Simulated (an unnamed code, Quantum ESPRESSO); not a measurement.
## Quantum ESPRESSO and the unnamed code on the carriers of LiC

Aim: do two plane-wave programs agree on the gap, masses and deformation potentials of LiC?

Main program and level: Quantum ESPRESSO 7.5 and the unnamed code; DFT PBEsol, scalar-relativistic, plane waves, PseudoDojo stringent norm-conserving pseudopotentials, in the first sound run; inputs show where later runs differ.

**1. The structure**

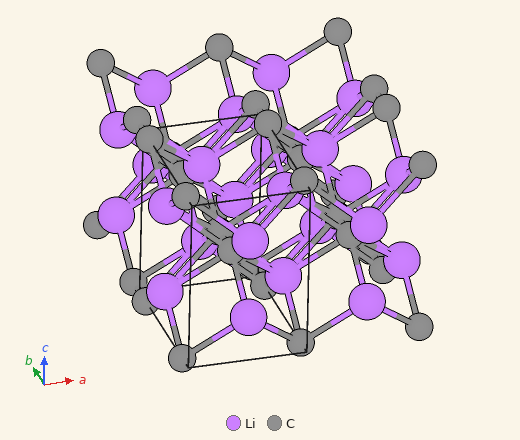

The starting structure, seen slightly off an axis (lithium purple, carbon grey). 2×2×1 cells are drawn. This picture shows the conventional cell, with its axes. Some periodic images of atoms are drawn too.

**2. Ground state, Quantum ESPRESSO**

The self-consistent density of the unstrained cell, on which its band runs build.

scf.in reads:

```
 &control
    calculation='scf',
    prefix='x',
    outdir='./tmp',
    pseudo_dir='./pseudo',
    tprnfor=.true.,
    tstress=.true.,
 /
 &system
    ibrav=0,
    nat=4,
    ntyp=2,
    ecutwfc=96.0,
    occupations='fixed',
    nbnd=9,
 /
 &electrons
    conv_thr=1.0d-12,
    mixing_beta=0.7,
    electron_maxstep=100,
 /
ATOMIC_SPECIES
 Li      6.9400  Li.upf
 C      12.0110  C.upf
CELL_PARAMETERS angstrom
    -1.826000000    2.415600000    2.717200000
     1.826000000   -2.415600000    2.717200000
     1.826000000    2.415600000   -2.717200000
ATOMIC_POSITIONS crystal
 Li     0.736000000   0.236000000   0.500000000
 Li     0.264000000   0.764000000   0.500000000
 C      0.126900000   0.000000000   0.126900000
 C      0.873100000   0.000000000   0.873100000
K_POINTS automatic
 8 8 8 0 0 0
```

Started as:

```sh
$ OMP_NUM_THREADS=1 mpirun -n 4 pw.x -nk 4 -in scf.in > scf.out
```

Output:

```text
Program PWSCF v.7.5

     This program is part of the open-source Quantum ESPRESSO suite
     for quantum simulation of materials; please cite
         "P. Giannozzi et al., J. Phys.:Condens. Matter 21 395502 (2009);
         "P. Giannozzi et al., J. Phys.:Condens. Matter 29 465901 (2017);
         "P. Giannozzi et al., J. Chem. Phys. 152 154105 (2020);
     in publications or presentations arising from this work. More details at

     Message from routine setup:
     using ibrav=0 with symmetry is DISCOURAGED, use correct ibrav instead

     G-vector sticks info
     --------------------
     sticks:   dense  smooth     PW     G-vecs:    dense   smooth      PW
     Sum        1783    1783    579                41077    41077    7459

     Using Slab Decomposition

     bravais-lattice index     =            0
     lattice parameter (alat)  =       7.6883  a.u.
     unit-cell volume          =     323.5221 (a.u.)^3
     number of atoms/cell      =            4
     number of atomic types    =            2
     number of electrons       =        14.00
     number of Kohn-Sham states=            9
     kinetic-energy cutoff     =      96.0000  Ry
     charge density cutoff     =     384.0000  Ry
     scf convergence threshold =      1.0E-12
     mixing beta               =       0.7000
     number of iterations used =            8  plain     mixing
     Exchange-correlation= PBESOL
                           (   1   4  10   8   0   0   0)

     celldm(1)=   7.688324  celldm(2)=   0.000000  celldm(3)=   0.000000
     celldm(4)=   0.000000  celldm(5)=   0.000000  celldm(6)=   0.000000

     crystal axes: (cart. coord. in units of alat)
               a(1) = (  -0.448816   0.593734   0.667865 )
               a(2) = (   0.448816  -0.593734   0.667865 )
               a(3) = (   0.448816   0.593734  -0.667865 )

     reciprocal axes: (cart. coord. in units 2 pi/alat)
               b(1) = ( -0.000000  0.842127  0.748654 )
               b(2) = (  1.114043  0.000000  0.748654 )
               b(3) = (  1.114043  0.842127  0.000000 )

     PseudoPot. # 1 for Li read from file:
     ./pseudo/Li.upf
     Pseudo is Norm-conserving, Zval =  3.0
     Using radial grid of 1944 points,  4 beta functions with:
                l(1) =   0
                l(2) =   0
                l(3) =   1
                l(4) =   1

     PseudoPot. # 2 for C  read from file:
     ./pseudo/C.upf
     Pseudo is Norm-conserving + core correction, Zval =  4.0
     Using radial grid of 1248 points,  4 beta functions with:
                l(1) =   0
                l(2) =   0
                l(3) =   1
                l(4) =   1

     atomic species   valence    mass     pseudopotential
     Li                3.00     6.94000     Li( 1.00)
     C                 4.00    12.01100     C ( 1.00)

      8 Sym. Ops., with inversion, found

   Cartesian axes

     site n.     atom                  positions (alat units)
         1        Li     tau(   1) = (   0.0000000   0.5937344   0.3152324  )
         2        Li     tau(   2) = (   0.4488156   0.0000000   0.3526328  )
         3        C      tau(   3) = (   0.0000000   0.1506898  -0.0000000  )
         4        C      tau(   4) = (   0.0000000   1.0367791  -0.0000000  )

     number of k points=    95
                       cart. coord. in units 2pi/alat
        k(    1) = (   0.0000000   0.0000000   0.0000000), wk =   0.0039062
        k(    2) = (   0.1392554   0.1052659   0.0000000), wk =   0.0156250
        k(    3) = (   0.2785108   0.2105318   0.0000000), wk =   0.0156250
        k(    4) = (   0.4177662   0.3157978   0.0000000), wk =   0.0156250
        k(    5) = (  -0.5570216  -0.4210637   0.0000000), wk =   0.0078125
        k(    6) = (   0.1392554   0.0000000   0.0935818), wk =   0.0156250
        k(    7) = (   0.2785108   0.1052659   0.0935818), wk =   0.0312500
        k(    8) = (   0.4177662   0.2105318   0.0935818), wk =   0.0312500
        k(    9) = (   0.5570216   0.3157978   0.0935818), wk =   0.0312500
        k(   10) = (  -0.4177662  -0.4210637   0.0935818), wk =   0.0312500
        k(   11) = (  -0.2785108  -0.3157978   0.0935818), wk =   0.0312500
        k(   12) = (  -0.1392554  -0.2105318   0.0935818), wk =   0.0312500
        k(   13) = (   0.0000000  -0.1052659   0.0935818), wk =   0.0156250
        k(   14) = (   0.2785108   0.0000000   0.1871635), wk =   0.0156250
        k(   15) = (   0.4177662   0.1052659   0.1871635), wk =   0.0312500
        k(   16) = (   0.5570216   0.2105318   0.1871635), wk =   0.0312500
[...]
k(   88) = (  -0.5570216   0.0000000   0.0000000), wk =   0.0078125
        k(   89) = (   0.0000000   0.0000000   0.5614905), wk =   0.0078125
        k(   90) = (  -1.1140432  -0.1052659  -0.0935818), wk =   0.0156250
        k(   91) = (  -0.9747878   0.0000000  -0.0935818), wk =   0.0156250
        k(   92) = (   0.0000000   0.6315955   0.0000000), wk =   0.0078125
        k(   93) = (  -0.9747878  -0.1052659   0.0000000), wk =   0.0156250
        k(   94) = (  -0.8355324   0.0000000   0.0000000), wk =   0.0078125
        k(   95) = (  -1.1140432  -0.8421273  -0.7486541), wk =   0.0039062

     Dense  grid:    41077 G-vectors     FFT dimensions: (  48,  48,  48)

     Initial potential from superposition of free atoms

     starting charge      13.9904, renormalised to      14.0000
     Starting wfcs are   12 randomized atomic wfcs

     per-process dynamical memory:    45.4 Mb

     Self-consistent Calculation

     iteration #  1     ecut=    96.00 Ry     beta= 0.70
     Davidson diagonalization with overlap
     ethr =  1.00E-02,  avg # of iterations =  2.2

     total energy              =     -52.85923442 Ry
     estimated scf accuracy    <       0.50152186 Ry

     iteration #  2     ecut=    96.00 Ry     beta= 0.70
     Davidson diagonalization with overlap
     ethr =  3.58E-03,  avg # of iterations =  2.0

     total energy              =     -52.99452803 Ry
     estimated scf accuracy    <       0.10670518 Ry

     iteration #  3     ecut=    96.00 Ry     beta= 0.70
     Davidson diagonalization with overlap
     ethr =  7.62E-04,  avg # of iterations =  2.0

     total energy              =     -53.01190363 Ry
     estimated scf accuracy    <       0.00141057 Ry

     iteration #  4     ecut=    96.00 Ry     beta= 0.70
     Davidson diagonalization with overlap
     ethr =  1.01E-05,  avg # of iterations =  4.0

     total energy              =     -53.01240766 Ry
     estimated scf accuracy    <       0.00040289 Ry

     iteration #  5     ecut=    96.00 Ry     beta= 0.70
     Davidson diagonalization with overlap
[...]
6.9705

          k = 0.4178 0.1053 0.1872 (  5132 PWs)   bands (ev):

   -41.8173 -41.7901 -11.2317  -1.8842  -1.4374  -0.2330   0.1222   4.8349
     6.6920

          k = 0.5570 0.2105 0.1872 (  5139 PWs)   bands (ev):

   -41.8144 -41.7924 -11.1671  -2.1337  -1.5933  -0.5731   0.4352   4.7653
     6.7619

          k = 0.6963 0.3158 0.1872 (  5142 PWs)   bands (ev):

[...]
k =-0.2785-0.4211 0.1872 (  5138 PWs)   bands (ev):

[...]
k =-0.1393-0.3158 0.1872 (  5132 PWs)   bands (ev):

[...]
k = 0.0000-0.2105 0.1872 (  5122 PWs)   bands (ev):

[...]
k = 0.1393-0.1053 0.1872 (  5132 PWs)   bands (ev):

[...]
k = 0.4178 0.0000 0.2807 (  5119 PWs)   bands (ev):

[...]
k = 0.5570 0.1053 0.2807 (  5139 PWs)   bands (ev):

[...]
k = 0.6963 0.2105 0.2807 (  5147 PWs)   bands (ev):

[...]
k = 0.8355 0.3158 0.2807 (  5138 PWs)   bands (ev):

[...]
k =-0.1393-0.4211 0.2807 (  5140 PWs)   bands (ev):

[...]
k = 0.0000-0.3158 0.2807 (  5132 PWs)   bands (ev):

[...]
k = 0.1393-0.2105 0.2807 (  5128 PWs)   bands (ev):

[...]
k = 0.2785-0.1053 0.2807 (  5126 PWs)   bands (ev):

[...]
k =-0.5570-0.0000-0.3743 (  5132 PWs)   bands (ev):

[...]
k =-0.4178 0.1053-0.3743 (  5139 PWs)   bands (ev):

[...]
k =-0.2785 0.2105-0.3743 (  5138 PWs)   bands (ev):

[...]
k =-0.1393 0.3158-0.3743 (  5139 PWs)   bands (ev):

[...]
k =-1.1140-0.4211-0.3743 (  5148 PWs)   bands (ev):

[...]
k =-0.2785-0.3158 0.2807 (  5139 PWs)   bands (ev):

[...]
k = 0.0000-0.1053 0.2807 (  5136 PWs)   bands (ev):

[...]
k = 0.0000-0.2105 0.3743 (  5147 PWs)   bands (ev):

[...]
k = 0.1393-0.1053 0.3743 (  5136 PWs)   bands (ev):

[...]
k =-1.1140-0.3158-0.2807 (  5149 PWs)   bands (ev):

[...]
k =-0.9748-0.2105-0.2807 (  5146 PWs)   bands (ev):

[...]
k =-0.8355-0.1053-0.2807 (  5152 PWs)   bands (ev):

[...]
k =-0.6963 0.0000-0.2807 (  5153 PWs)   bands (ev):

[...]
k = 0.0000 0.4211-0.1872 (  5152 PWs)   bands (ev):

[...]
k =-0.9748-0.3158-0.1872 (  5142 PWs)   bands (ev):

[...]
k =-0.8355-0.2105-0.1872 (  5148 PWs)   bands (ev):

[...]
k =-0.6963-0.1053-0.1872 (  5149 PWs)   bands (ev):

[...]
k =-0.5570 0.0000-0.1872 (  5151 PWs)   bands (ev):

[...]
k = 0.0000 0.3158-0.0936 (  5131 PWs)   bands (ev):

[...]
k = 0.1393 0.4211-0.0936 (  5151 PWs)   bands (ev):

[...]
k =-0.8355-0.3158-0.0936 (  5144 PWs)   bands (ev):

[...]
k =-0.6963-0.2105-0.0936 (  5154 PWs)   bands (ev):

[...]
k =-0.5570-0.1053-0.0936 (  5144 PWs)   bands (ev):

[...]
k =-0.4178 0.0000-0.0936 (  5127 PWs)   bands (ev):

[...]
k = 0.2785 0.4211 0.0000 (  5132 PWs)   bands (ev):

[...]
k =-0.6963-0.3158 0.0000 (  5145 PWs)   bands (ev):

[...]
k =-0.5570-0.2105 0.0000 (  5140 PWs)   bands (ev):

[...]
k =-0.4178-0.1053 0.0000 (  5129 PWs)   bands (ev):

[...]
k =-0.2785 0.0000 0.0000 (  5129 PWs)   bands (ev):

[...]
k = 0.5570 0.4211 0.3743 (  5152 PWs)   bands (ev):

[...]
k = 0.0000 0.0000 0.3743 (  5134 PWs)   bands (ev):

[...]
k = 0.0000-0.1053 0.4679 (  5146 PWs)   bands (ev):

[...]
k = 0.1393 0.0000 0.4679 (  5150 PWs)   bands (ev):

[...]
k =-1.1140-0.2105-0.1872 (  5158 PWs)   bands (ev):

[...]
k =-0.9748-0.1053-0.1872 (  5149 PWs)   bands (ev):

[...]
k =-0.8355 0.0000-0.1872 (  5153 PWs)   bands (ev):

[...]
k = 0.0000 0.5263-0.0936 (  5149 PWs)   bands (ev):

[...]
k =-0.9748-0.2105-0.0936 (  5133 PWs)   bands (ev):

[...]
k =-0.8355-0.1053-0.0936 (  5143 PWs)   bands (ev):

[...]
k =-0.6963 0.0000-0.0936 (  5145 PWs)   bands (ev):

[...]
k = 0.0000 0.4211 0.0000 (  5136 PWs)   bands (ev):

[...]
k = 0.1393 0.5263 0.0000 (  5152 PWs)   bands (ev):

[...]
k =-0.8355-0.2105 0.0000 (  5152 PWs)   bands (ev):

[...]
k =-0.6963-0.1053 0.0000 (  5152 PWs)   bands (ev):

[...]
k =-0.5570 0.0000 0.0000 (  5141 PWs)   bands (ev):

   -41.8174 -41.7895 -11.1744  -1.7987  -1.6356  -0.6588   0.1301   5.8889
     6.2462

          k = 0.0000 0.0000 0.5615 (  5146 PWs)   bands (ev):

   -41.8093 -41.7988 -11.2218  -2.7583  -1.4673  -0.2906   0.2045   7.7923
     8.1614

          k =-1.1140-0.1053-0.0936 (  5150 PWs)   bands (ev):

   -41.8102 -41.7978 -11.1989  -2.9453  -1.3531  -0.3378   0.1519   7.8646
     8.2769

          k =-0.9748 0.0000-0.0936 (  5154 PWs)   bands (ev):

   -41.8100 -41.7976 -11.1779  -2.8076  -1.3840  -0.6046   0.1216   7.8667
     7.9318

          k = 0.0000 0.6316 0.0000 (  5146 PWs)   bands (ev):

   -41.8125 -41.7956 -11.2166  -3.0352  -1.2342  -0.2647   0.3684   7.7877
     8.0118

          k =-0.9748-0.1053 0.0000 (  5143 PWs)   bands (ev):

   -41.8111 -41.7966 -11.1765  -2.8886  -1.2988  -0.6320   0.1863   7.5061
     8.3387

          k =-0.8355 0.0000 0.0000 (  5131 PWs)   bands (ev):

   -41.8119 -41.7952 -11.1445  -2.5903  -1.1890  -1.1490   0.1682   7.2789
     7.9512

          k =-1.1140-0.8421-0.7487 (  5160 PWs)   bands (ev):

   -41.8100 -41.7978 -11.1794  -2.9468  -1.3820  -0.3997  -0.0144   7.7993
     8.6937

     highest occupied, lowest unoccupied level (ev):     0.8299    4.2605

!    total energy              =     -53.01243604 Ry
     estimated scf accuracy    <          1.3E-13 Ry

     The total energy is the sum of the following terms:
     one-electron contribution =     -23.39841718 Ry
     hartree contribution      =      13.44292400 Ry
     xc contribution           =     -15.13229837 Ry
     ewald contribution        =     -27.92464449 Ry

     convergence has been achieved in  12 iterations

     Forces acting on atoms (cartesian axes, Ry/au):

     atom    1 type  1   force =     0.00000000   -0.00000000    0.00135755
     atom    2 type  1   force =    -0.00000000    0.00000000   -0.00135755
     atom    3 type  2   force =     0.00000000    0.11420865   -0.00000000
     atom    4 type  2   force =    -0.00000000   -0.11420865    0.00000000

     Total force =     0.161527     Total SCF correction =     0.000000

     Computing stress (Cartesian axis) and pressure

          total   stress  (Ry/bohr**3)                   (kbar)     P=       17.82
  -0.00014302   0.00000000   0.00000000          -21.04        0.00        0.00
   0.00000000   0.00067224   0.00000000            0.00       98.89        0.00
  -0.00000000   0.00000000  -0.00016588           -0.00        0.00      -24.40

     Writing all to output data dir ./tmp/x.save/ :
     XML data file, charge density, pseudopotentials, collected wavefunctions

   JOB DONE.
```

It took 20 s on 4 MPI ranks of Arm Neoverse V2, shared host; peak memory 0.1 GiB.

Numbers from this step:

| Quantity | Value |
| --- | --- |
| free energy | -721.2709 eV |
| energy per atom | -180.3177 eV |
| volume per atom | 11.99 Å³ |
| pressure | 1.782 GPa |
| gap on the ground-state mesh | 3.431 eV |

Force by atom:

| atom | x (eV/Å) | y (eV/Å) | z (eV/Å) | size |
| --- | --- | --- | --- | --- |
| Li1 | 0.00 | 0.00 | 0.03 | 0.03 |
| Li2 | 0.00 | 0.00 | -0.03 | 0.03 |
| C3 | 0.00 | 2.94 | 0.00 | 2.94 |
| C4 | 0.00 | -2.94 | 0.00 | 2.94 |

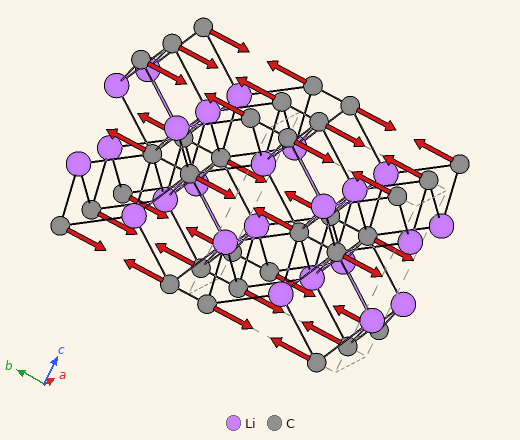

Force as arrows, the longest 2.94 eV/Å. 2×2×1 conventional cells are drawn. Some periodic images of atoms are drawn too.

(Continued in part 2 of 5.)

[Launcher and loader lines and one remark on files are left out of these logs.]

[Logs are printed without paths, hosts, clocks, repeated set-up lines and the standing remarks that a program may print on its own settings, such as how far it seeks lower states.]

[Hosts, paths, dates, database ids (printed as entryN), source tags and the programs' standing remarks are cut or masked in the printed files.]
